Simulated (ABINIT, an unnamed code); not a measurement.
# AlHO2 (Pnnm): bands and cutoff in G0W0 with ABINIT

Wanted: a converged G0W0 gap of AlHO2 (Pnnm), or an estimate of the limit.

Method: LDA and many-body steps on it, plane waves, in ABINIT 10.8.3.

## Step 1: The structure

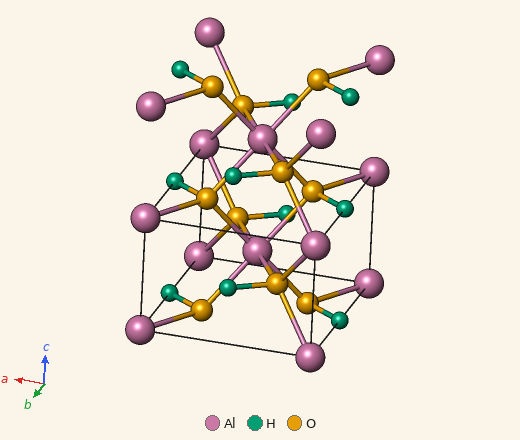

Start, viewed from a free direction; aluminium pink, hydrogen teal, oxygen orange. 1×1×2 cells are drawn. Some periodic images of atoms are drawn too.

As a file:

```cif
data_structure
_symmetry_space_group_name_H-M 'P 1'
_symmetry_Int_Tables_number 1
_cell_length_a 4.1862
_cell_length_b 4.7342
_cell_length_c 2.8627
_cell_angle_alpha 90.000
_cell_angle_beta 90.000
_cell_angle_gamma 90.000
_cell_volume 56.74
loop_
_atom_site_label
_atom_site_type_symbol
_atom_site_fract_x
_atom_site_fract_y
_atom_site_fract_z
_atom_site_occupancy
Al1 Al 0.50000 0.50000 0.50000 1
Al2 Al 0.00000 0.00000 0.00000 1
H3 H 0.50000 0.00000 0.50000 1
H4 H 0.00000 0.50000 0.00000 1
O5 O 0.73908 0.14517 0.50000 1
O6 O 0.26092 0.85483 0.50000 1
O7 O 0.76092 0.64517 0.00000 1
O8 O 0.23908 0.35483 0.00000 1
```

The cell and positions are those that the Materials Project relaxed with its own functionals (PBE, PBE+U or r2SCAN), kept fixed.

## Step 2: Empty states on the mesh, 2×2×4 mesh, 116 bands

This step: ABINIT 10.8.3; DFT, LDA, plane waves, norm-conserving pseudopotentials.

The sums over transitions need many empty states on a uniform mesh; this step solves for them.

Input file run.abi:

```
acell 3*1.0 Angstrom
rprim 
  4.186247000000 0.000000000000 0.000000000000
  0.000000000000 4.734166000000 0.000000000000
  0.000000000000 0.000000000000 2.862746000000
ntypat 3
znucl 13 1 8
natom 8
typat 1 1 2 2 3 3 3 3
xred 
  0.500000000000 0.500000000000 0.500000000000
  0.000000000000 -0.000000000000 0.000000000000
  0.500000000000 -0.000000000000 0.500000000000
  0.000000000000 0.500000000000 0.000000000000
  0.739083000000 0.145168000000 0.500000000000
  0.260917000000 0.854832000000 0.500000000000
  0.760917000000 0.645168000000 0.000000000000
  0.239083000000 0.354832000000 0.000000000000
pp_dirpath "pseudos"
pseudos "Al.upf, H.upf, O.upf"
ecut 36
ngkpt 2 2 4
nshiftk 1
shiftk 0 0 0
kptopt 1
chksymbreak 0
irdden 1
istwfk *1
nband 116
prtvol 0
optdriver 6
gwr_task "HDIAGO"
paral_kgb 0
occopt 1
indata_prefix "in"
outdata_prefix "out"
tmpdata_prefix "tmp"
```

Command:

```sh
> OMP_NUM_THREADS=1 mpirun -n 4 abinit run.abi > log
```

Output:

```text
.Version 10.8.3 of ABINIT. v10.8.2 released Aug 2026.

 Symmetries : space group Pn n m (# 58); Bravais oP (primitive ortho.)
[... echo of the input left out ...]
== DATASET  1 ==================================================================
-   mpi_nproc: 4, omp_nthreads: 1 (-1 if OMP is not activated)

--- !DatasetInfo
iteration_state: {dtset: 1, }
dimensions: {natom: 8, nkpt: 12, mband: 116, nsppol: 1, nspinor: 1, nspden: 1, mpw: 3976, }
cutoff_energies: {ecut:  36.0, pawecutdg:  -1.0, }
[...]
Direct band gap semiconductor
 Fundamental gap:     5.900 (eV)
   VBM:     4.444 (eV) at k: [ 0.0000E+00,  0.0000E+00,  0.0000E+00]
   CBM:    10.344 (eV) at k: [ 0.0000E+00,  0.0000E+00,  0.0000E+00]
 Direct gap:         5.900 (eV) at k: [ 0.0000E+00,  0.0000E+00,  0.0000E+00]

== END DATASET(S) ==============================================================
================================================================================

 -outvars: echo values of variables after computation  --------
           etotal      0.0000000000E+00
            nband         116
             nkpt          12
          spgroup          58
 [... the other variables as echoed above ...]

 Calculation completed.
```

Run time: 2 min. Hardware: 4 MPI ranks of Arm Neoverse V2, shared host; peak memory 3.6 GiB.

Numbers from this step:

- gap: 5.900 eV
- k of the valence top: 0, 0, 0
- k of the conduction bottom: 0, 0, 0
- least direct gap: 5.900 eV
- k points computed: 12
- lowest point of the top converged band, above the valence top: 69.2230 eV

On this mesh the gap is 5.900 eV.

The density comes from a self-consistent run that is not shown.

## Step 3: Screening, 2×2×4 mesh, 27 bands, screening to 62.6 eV

The RPA dielectric matrix is built and inverted for each q.

This step: RPA screening on LDA, plane waves, norm-conserving pseudopotentials.

Edit run.abi of step 2 so:

```diff
@@ -26,10 +26,11 @@
 chksymbreak 0
-irdden 1
 istwfk *1
-nband 116
-prtvol 0
-optdriver 6
-gwr_task "HDIAGO"
-paral_kgb 0
 occopt 1
+irdwfk 1
+optdriver 3
+nband 27
+ecuteps 2.3
+inclvkb 2
+awtr 1
+symchi 1
 indata_prefix "in"
```

Output:

```text
.Version 10.8.3 of ABINIT. v10.8.2 released Aug 2026.

 Symmetries : space group Pn n m (# 58); Bravais oP (primitive ortho.)
[... echo of the input left out ...]
== DATASET  1 ==================================================================
-   mpi_nproc: 4, omp_nthreads: 1 (-1 if OMP is not activated)

--- !DatasetInfo
iteration_state: {dtset: 1, }
dimensions: {natom: 8, nkpt: 12, mband: 27, nsppol: 1, nspinor: 1, nspden: 1, mpw: 3976, }
cutoff_energies: {ecut:  36.0, pawecutdg:  -1.0, }
electrons: {nelect:   3.20000000E+01, charge:   0.00000000E+00, occopt:   1.00000000E+00, tsmear:   1.00000000E-02, }

 SCREENING: Calculation of the susceptibility and dielectric matrices

 Based on a program developped by R.W. Godby, V. Olevano, G. Onida, and L. Reining.
 Incorporated in ABINIT by V. Olevano, G.-M. Rignanese, and M. Torrent.
.Using double precision arithmetic ; gwpc =  8

[... cell and pseudopotentials left out ...]
--------------------------------------------------------------------------------

 ==== K-mesh for the wavefunctions ====
 Number of points in the irreducible wedge :    12
[... list of points left out ...]
 Together with  8 symmetry operations and time-reversal symmetry
 yields    16 points in the full Brillouin Zone.

 ==== Q-mesh for the screening function ====
 Number of points in the irreducible wedge :    12
[... list of points left out ...]
 Together with  8 symmetry operations and time-reversal symmetry
 yields    16 points in the full Brillouin Zone.

 setmesh: FFT mesh size selected  =    30x   32x   20
          total number of points  =        19200

 vcoul_init : cutoff-mode = AUXILIARY_FUNCTION
 q-points for optical limit:   1
     1)      0.000010    0.000020    0.000030

- screening: taking advantage of time-reversal symmetry
- Maximum band index for partially occupied states nbvw = 16
- Remaining bands to be divided among processors   nbcw = 11
- Number of bands treated by each node ~2

 Number of electrons calculated from density =   32.0000; Expected =   32.0000
 average of density, n =  0.083580
 r_s =    1.4188
 omega_plasma =   27.8873 [eV]

 calculating chi0 at frequencies [eV] :
  1    0.000000E+00    0.000000E+00
  2    0.000000E+00    2.788732E+01

--------------------------------------------------------------------------------
  q-point number  1        q = ( 0.000000, 0.000000, 0.000000) [r.l.u.]
--------------------------------------------------------------------------------
[... chi0 elements left out ...]
 For q-point:  0.000010 0.000020 0.000030
  dielectric constant =   2.8422
  dielectric constant without local fields =   2.8956

  Average fulfillment of the sum rule on Im[epsilon] for q-point    1 :     16.79  [%]
[... wings left out ...]
  q-point number  2        q = ( 0.500000, 0.000000, 0.000000) [r.l.u.]
--------------------------------------------------------------------------------
[... chi0 elements left out ...]
  Average fulfillment of the sum rule on Im[epsilon] for q-point    2 :     28.44  [%]

 [... 10 further q-points ...]
```

It took 5.5 s on 4 MPI ranks; peak memory 0.6 GiB; 21 s of CPU time.

Numbers from this step:

```yaml
eps_infinity_with_local_fields_on_this_mesh_along_the_program_s_q_direction: 2.842
the_same_without_local_fields: 2.896
plasma_frequency: 27.89 eV
plane_waves_in_the_screening_matrix: 69
```

Local fields lower ε∞ by 2 %. On a Γ-centred mesh this coarse the value itself is usually too large, while a short band sum pulls it down.

## Step 4: 27 bands, 62.6 eV

The self-energy is evaluated for the states that the input lists, and the levels follow from it, in one-shot runs by the linearised quasiparticle equation.

This step: G0W0 on LDA, plane waves, norm-conserving pseudopotentials.

Edit run.abi of step 3 so:

```diff
@@ -29,8 +29,15 @@
 irdwfk 1
-optdriver 3
+optdriver 4
 nband 27
+gwcalctyp 0
+ecutsigx 36
+symsigma 1
+nkptgw 1
+kptgw 
+  0.0000000000 0.0000000000 0.0000000000
+bdgw 
+  15 18
 ecuteps 2.3
-inclvkb 2
-awtr 1
-symchi 1
+irdscr 1
+ppmodel 1
 indata_prefix "in"
```

Output:

```text
.Version 10.8.3 of ABINIT. v10.8.2 released Aug 2026.

 Symmetries : space group Pn n m (# 58); Bravais oP (primitive ortho.)
[... echo of the input left out ...]
== DATASET  1 ==================================================================
-   mpi_nproc: 4, omp_nthreads: 1 (-1 if OMP is not activated)

--- !DatasetInfo
iteration_state: {dtset: 1, }
dimensions: {natom: 8, nkpt: 12, mband: 27, nsppol: 1, nspinor: 1, nspden: 1, mpw: 3976, }
cutoff_energies: {ecut:  36.0, pawecutdg:  -1.0, }
electrons: {nelect:   3.20000000E+01, charge:   0.00000000E+00, occopt:   1.00000000E+00, tsmear:   1.00000000E-02, }

 SIGMA: Calculation of the GW corrections

 Based on a program developped by R.W. Godby, V. Olevano, G. Onida, and L. Reining.
 Incorporated in ABINIT by V. Olevano, G.-M. Rignanese, and M. Torrent.
.Using double precision arithmetic ; gwpc =  8

[... cell and pseudopotentials left out ...]
--------------------------------------------------------------------------------

 ==== K-mesh for the wavefunctions ====
 Number of points in the irreducible wedge :    12
[... list of points left out ...]
 Together with  8 symmetry operations and time-reversal symmetry
 yields    16 points in the full Brillouin Zone.

 ==== Q-mesh for screening function ====
 Number of points in the irreducible wedge :    12
[... list of points left out ...]
 Together with  8 symmetry operations and time-reversal symmetry
 yields    16 points in the full Brillouin Zone.

 vcoul_init : cutoff-mode = AUXILIARY_FUNCTION
 q-points for optical limit:   1
     1)      0.000010    0.000020    0.000030
 setmesh: FFT mesh size selected  =    48x   54x   32
          total number of points  =        82944

 Number of electrons calculated from density =   32.0000; Expected =   32.0000
 average of density, n =  0.083580
 r_s =    1.4188
 omega_plasma =   27.8873 [eV]

 === KS Band Gaps ===
  >>>> For spin  1
   Minimum direct gap =   5.9000 [eV], located at k-point      :   0.0000  0.0000  0.0000
   Fundamental gap    =   5.9000 [eV], Top of valence bands at :   0.0000  0.0000  0.0000
                                       Bottom of conduction at :   0.0000  0.0000  0.0000
 SIGMA fundamental parameters:
 PLASMON POLE MODEL  1
 number of plane-waves for SigmaX                 3947
 number of plane-waves for SigmaC and W             69
 number of plane-waves for wavefunctions          3947
 number of bands                                    27
 number of independent spin polarizations            1
 number of spinorial components                      1
 number of k-points in IBZ                          12
 number of q-points in IBZ                          12
 number of symmetry operations                       8
 number of k-points in BZ                           16
 number of q-points in BZ                           16
 number of frequencies for dSigma/dE                 9
 frequency step for dSigma/dE [eV]                0.25
 number of omega for Sigma on real axis              0
 max omega for Sigma on real axis  [eV]           0.00
 zcut for avoiding poles [eV]                     0.10

 EPSILON^-1 parameters (SCR file):
 dimension of the eps^-1 matrix on file             69
 dimension of the eps^-1 matrix used                69
 number of plane-waves for wavefunctions          3947
 number of bands                                    27
 number of q-points in IBZ                          12
 number of frequencies                               2
 number of real frequencies                          1
 number of imag frequencies                          1

 matrix elements of self-energy operator (all in [eV])

 Perturbative Calculation

--- !SelfEnergy_ee
iteration_state: {dtset: 1, }
kpoint     : [   0.000,    0.000,    0.000, ]
spin       : 1
KS_gap     :    5.900
QP_gap     :    9.048
Delta_QP_KS:    3.148
data: !SigmaeeData |
     Band     E0 <VxcDFT>   SigX SigC(E0)      Z dSigC/dE  Sig(E)    E-E0       E
       15   4.397 -20.446 -25.821   4.403   0.820  -0.219 -21.243  -0.797   3.600
       16   4.444 -20.694 -25.955   4.371   0.823  -0.215 -21.427  -0.732   3.711
       17  10.344 -14.137  -8.926  -2.422   0.866  -0.155 -11.721   2.416  12.760
       18  13.181 -10.275  -4.623  -2.328   0.884  -0.131  -7.337   2.938  16.119

== END DATASET(S) ==============================================================
================================================================================

 -outvars: echo values of variables after computation  --------
           etotal      0.0000000000E+00
            nband          27
             nkpt          12
          spgroup          58
 [... the other variables as echoed above ...]

 Calculation completed.
```

It took 2.5 s on 4 MPI ranks; peak memory 0.16 GiB; 9.5 s of CPU time.

This step gave:

```yaml
g0w0_gap_on_the_points_computed: 9.049 eV
starting_gap_on_the_mesh: 5.900 eV
k_of_the_valence_top: 0, 0, 0
k_of_the_conduction_bottom: 0, 0, 0
z_at_the_valence_top: 0.823
z_at_the_conduction_bottom: 0.866
least_direct_g0w0_gap_on_the_computed_points: 9.049 eV
```

The gap on the mesh goes from 5.90 eV to 9.05 eV, a correction of +3.15 eV.

## Step 5: Screening, 2×2×4 mesh, 53 bands, screening to 114.3 eV

This step: RPA screening on LDA, plane waves, norm-conserving pseudopotentials.

Edit run.abi of step 4 so:

```diff
@@ -29,15 +29,8 @@
 irdwfk 1
-optdriver 4
-nband 27
-gwcalctyp 0
-ecutsigx 36
-symsigma 1
-nkptgw 1
-kptgw 
-  0.0000000000 0.0000000000 0.0000000000
-bdgw 
-  15 18
-ecuteps 2.3
-irdscr 1
-ppmodel 1
+optdriver 3
+nband 53
+ecuteps 4.2
+inclvkb 2
+awtr 1
+symchi 1
 indata_prefix "in"
```

Output:

```text
.Version 10.8.3 of ABINIT. v10.8.2 released Aug 2026.

 Symmetries : space group Pn n m (# 58); Bravais oP (primitive ortho.)
[... echo of the input left out ...]
== DATASET  1 ==================================================================
-   mpi_nproc: 4, omp_nthreads: 1 (-1 if OMP is not activated)

--- !DatasetInfo
iteration_state: {dtset: 1, }
dimensions: {natom: 8, nkpt: 12, mband: 53, nsppol: 1, nspinor: 1, nspden: 1, mpw: 3976, }
cutoff_energies: {ecut:  36.0, pawecutdg:  -1.0, }
electrons: {nelect:   3.20000000E+01, charge:   0.00000000E+00, occopt:   1.00000000E+00, tsmear:   1.00000000E-02, }

 SCREENING: Calculation of the susceptibility and dielectric matrices

 Based on a program developped by R.W. Godby, V. Olevano, G. Onida, and L. Reining.
 Incorporated in ABINIT by V. Olevano, G.-M. Rignanese, and M. Torrent.
.Using double precision arithmetic ; gwpc =  8

[... cell and pseudopotentials left out ...]
--------------------------------------------------------------------------------

 ==== K-mesh for the wavefunctions ====
 Number of points in the irreducible wedge :    12
[... list of points left out ...]
 Together with  8 symmetry operations and time-reversal symmetry
 yields    16 points in the full Brillouin Zone.

 ==== Q-mesh for the screening function ====
 Number of points in the irreducible wedge :    12
[... list of points left out ...]
 Together with  8 symmetry operations and time-reversal symmetry
 yields    16 points in the full Brillouin Zone.

 setmesh: FFT mesh size selected  =    30x   36x   20
          total number of points  =        21600

 vcoul_init : cutoff-mode = AUXILIARY_FUNCTION
 q-points for optical limit:   1
     1)      0.000010    0.000020    0.000030

- screening: taking advantage of time-reversal symmetry
- Maximum band index for partially occupied states nbvw = 16
- Remaining bands to be divided among processors   nbcw = 37
- Number of bands treated by each node ~9

 Number of electrons calculated from density =   32.0000; Expected =   32.0000
 average of density, n =  0.083580
 r_s =    1.4188
 omega_plasma =   27.8873 [eV]

 calculating chi0 at frequencies [eV] :
  1    0.000000E+00    0.000000E+00
  2    0.000000E+00    2.788732E+01

--------------------------------------------------------------------------------
  q-point number  1        q = ( 0.000000, 0.000000, 0.000000) [r.l.u.]
--------------------------------------------------------------------------------
[... chi0 elements left out ...]
 For q-point:  0.000010 0.000020 0.000030
  dielectric constant =   3.0618
  dielectric constant without local fields =   3.2675

  Average fulfillment of the sum rule on Im[epsilon] for q-point    1 :     39.00  [%]
[... wings left out ...]
  q-point number  2        q = ( 0.500000, 0.000000, 0.000000) [r.l.u.]
--------------------------------------------------------------------------------
[... chi0 elements left out ...]
  Average fulfillment of the sum rule on Im[epsilon] for q-point    2 :     51.30  [%]

 [... 10 further q-points ...]
```

Wall time 13 s (4 MPI ranks); peak memory 0.91 GiB.

This step gave:

```yaml
eps_infinity_with_local_fields_on_this_mesh_along_the_program_s_q_direction: 3.062
the_same_without_local_fields: 3.268
plasma_frequency: 27.89 eV
plane_waves_in_the_screening_matrix: 163
```

[end of part 1 of 2]

[Paths, hosts, dates, memory and timing lines, banners, echoed tables and standing remarks are left out of the program output.]

[Logs are printed without paths, hosts, clocks, repeated set-up lines and the standing remarks that a program may print on its own settings, such as how far it seeks lower states.]

[Runs of the session that timed out or met a known fault of the program may be left out.]

[Hosts, paths, dates, database ids (printed as entryN), source tags and the programs' standing remarks are cut or masked in the printed files.]

[G0W0 gaps are taken among the corrected bands and points alone; a level outside them can change the order at an edge.]

[Where the unnamed code stands beside ABINIT at settings called matched, ABINIT's density can come from a denser mesh and the files from another edition; pairs whose starting gaps differed by over 0.03 eV were left out, so agreement reads better than it is.]
